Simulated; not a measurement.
Single-point calculation, with input and output: Si

Si (Pm-3m, 1 atom in the cell), computed with DFT, PBE, plane waves, PAW, no spin polarisation.

The structure was made by a generator, so it may or may not be a known phase.

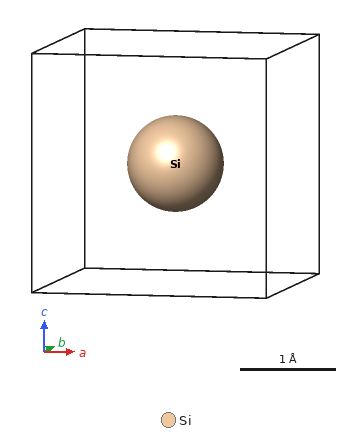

*The input geometry (ball-and-stick view of the cell of the calculation, seen slightly off an axis).*

The input
```yaml
crystal:
  lattice:
    - [2.532464468, 0.0, 0.0]
    - [0.0, 2.532464468, 0.0]
    - [0.0, 0.0, 2.532464468]
  atoms:
    - { symbol: Si, position: [0.5, 0.5, 0.5] }
basis:
  ecutwfc: 420
kpoints:
  mp_grid: { grid: [22, 22, 22] }
hamiltonian:
  xc: pbe
scf:
  occupations: { method: gaussian, width: 0.1 }
  initial_density: { chi_scale: 0.3 }
  algorithm: density_mixing
output:
  forces: true
  eigenvalues: true
  stress: true
```

Machine: 1 thread of Arm Neoverse V2, 24 GiB of memory available, shared host.

Launched with:
```bash
dft run input.yaml --threads 1 --pin off --max-ram 2560MiB --backend cpu --events-out ev --progress --plain --runs-dir out
```

The program's output
```
Engine: dft, aarch64-unknown-linux-gnu
Pseudopotentials: kind: paw
Pseudopotential: Si, paw, valence charge 4, recommended cutoff 420 eV (normal), Si.paw
Functional definition: PBE
  parameter kappa = 0.804
  parameter beta = 0.06672455060314922
  exchange = pbe_x(kappa = kappa, mu = beta*pi^2/3)
  correlation = pbe_c(beta = beta)
Crystal: 1 atoms, lattice volume = 16.242 Å³
Basis set: ecut = 420 eV, 305 PW (Γ), exchange–correlation on 36×36×36 points (8 copies of the dense FFT grid, shifted against one another)
Bands: 6, of which v1, the nominal top of the filled ones, is band 2 counted from 1 (1 counted from 0)
Symmetry: 48 space group operations
Space group: Pm-3m (ITA 221), of the structure as read, at distance tolerance 2.5e-5 Å
k-points: 364 of 10648
Non-local potential: Si, projectors of the file, l = 0: 2, l = 1: 2, l = 2: 2
PAW form: soft (Blöchl's): semilocal exchange-correlation on the pseudo side does not see the compensation charge
PAW one-centre angular grid: Si, 110 points (default); XC on 64 Gauss nodes
Initial density: superposition of atomic densities (chi_scale 0.3, normalization cell)
Initial wavefunctions: pseudopotential atomic-orbital guess
Functional: x = pbe(κ = 0.804, μ = 0.2195149727645171), c = pbe(β = 0.06672455060314922)
SCF iter   1: F=—  HF=-635.457637 eV  |F-HF|=—  |Δ(HF+E_count)|=         —  Δρ=2.21e-2  dr2=4.77e-2  ethr=3.10e-3  ⟨swp⟩=4.9  Hψ=20337  notcnv=0
preconditioner: auto → none  [metal: Δε(μ)=0.005 eV  Ē_g=13.416 eV  σ=0.100 eV  W_gap=0.03  n_scr=0 (ndim 8)  ℏωp=18.4 eV  f_vac=0.000  D(μ)=0.45/eV (n_scr^D=0)]
SCF iter   2: F=—  HF=-635.459908 eV  |F-HF|=—  |Δ(HF+E_count)|=   2.27e-3  Δρ=1.12e-2  dr2=1.21e-2  ethr=1.19e-3  ⟨swp⟩=1.2  Hψ=5155  notcnv=0
SCF iter   3: F=—  HF=-635.461101 eV  |F-HF|=—  |Δ(HF+E_count)|=   1.19e-3  Δρ=3.09e-4  dr2=1.87e-5  ethr=3.02e-4  ⟨swp⟩=1.5  Hψ=2326  notcnv=0
SCF iter   4: F=—  HF=-635.461079 eV  |F-HF|=—  |Δ(HF+E_count)|=   2.28e-5  Δρ=9.84e-5  dr2=1.80e-6  ethr=4.68e-7  ⟨swp⟩=2.0  Hψ=2889  notcnv=0
SCF iter   5: F=-635.461078 eV  HF=-635.461078 eV  |F-HF|=2.79e-8  |Δ(HF+E_count)|=   6.03e-7  Δρ=2.64e-5  dr2=9.02e-8  ethr=2.50e-9  ⟨swp⟩=3.6  Hψ=11477  notcnv=0
SCF 1 converged in 5 iterations: F = -635.461078 eV  dr2 = 9.02e-8
  greatest PAW one-centre occupation: 0.660 electrons in one spin orbital (limit 2), on the Si atom at site 0 (counted from 0), in its partial waves of l = 0
```

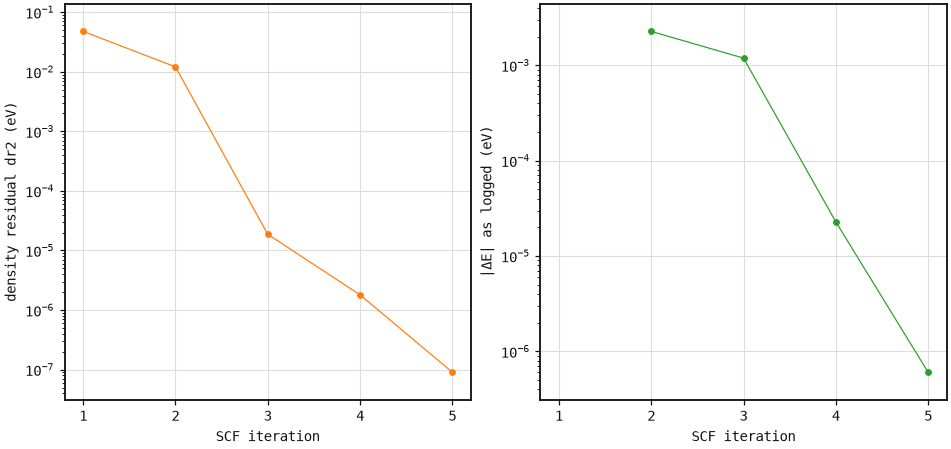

*Convergence of the self-consistent field: density residual dr2 and size of the energy change against the SCF iteration.*

The residual falls at every step.

```
SCF converged after 5 iterations
Free energy (F): -635.461078 eV
Harris-Foulkes:  -635.461078 eV  (|F-HF|=2.79e-8)
Internal energy: -635.458846 eV  (E = F + TS)
E sigma→0 (E₀):  -635.459962 eV
Entropy (-TS):   -0.002232 eV (-2.232 meV/atom)
Fermi energy:    8.770951 eV
--- Per-component energies (eV) ---
  E_band       = 14.032767
  E_kinetic    = 40.261009
  E_local      = -6.253776  (includes V_loc(G=0)·N_el)
  E_nonlocal   = 25.655229
  E_hartree    = 1.806981
  E_xc         = -55.470912
  E_vxc        = -47.125881  (∫ρ·V_xc dr)
  E_paw        = -512.393927  (= ΣΔE_a)
  E_vpaw       = -2.118368  (= ΣTr[D̂ρ^β])
  E_aug_tail   = 0.000007  (compensation charges beyond the density's cutoff)
  E_ewald      = -129.063458
  E_smearing   = -0.002232  (= −TS)
  E_closure    = 0.000000  (closes the sum)
  Σ components = -635.461078   (vs F -635.461078, Δ=0.00e0)
--- Forces (eV/Å), atoms counted from 1 ---
  atom   1  Si     0.00000000     0.00000000     0.00000000
  max |Σ_I F_I| component: 5.34e-32 eV/Å
--- Stress (GPa, compression-positive) ---
       -0.014057       0.000000       0.000000
        0.000000      -0.014057       0.000000
        0.000000       0.000000      -0.014057
  P = ⅓ Tr σ = -0.0141 GPa (-0.141 kbar)
--- Band table (eV; the first three rows and the last of 364) ---
  k-point 0: bands = ["-4.4402", "16.1687", "16.1687", "16.3914", "16.3914", "16.3914"]
  k-point 1: bands = ["-4.3944", "14.7240", "16.2057", "16.4293", "16.4293", "17.7663"]
  k-point 2: bands = ["-4.2572", "13.1570", "16.3156", "16.5428", "16.5428", "19.1069"]
  k-point 363: bands = ["9.2726", "9.2726", "9.2726", "12.2355", "13.8641", "13.8641"]
```

Key numbers

```csv
quantity,value
outcome,converged
space group (tolerance 0.01 Å),Pm-3m (221)
electrons treated,4
free energy,−635.4611 eV
Fermi energy,8.771 eV
gap on the k-point mesh,none (metallic)
pressure,−0.01 GPa
largest force (length of the vector),under 0.001 eV/Å
wall time,2.6 s
peak memory,0.28 GiB
```

Remarks

Settings chosen away from the usual ones: scf.initial_density.chi_scale set to 0.3; scf.algorithm set to density_mixing.
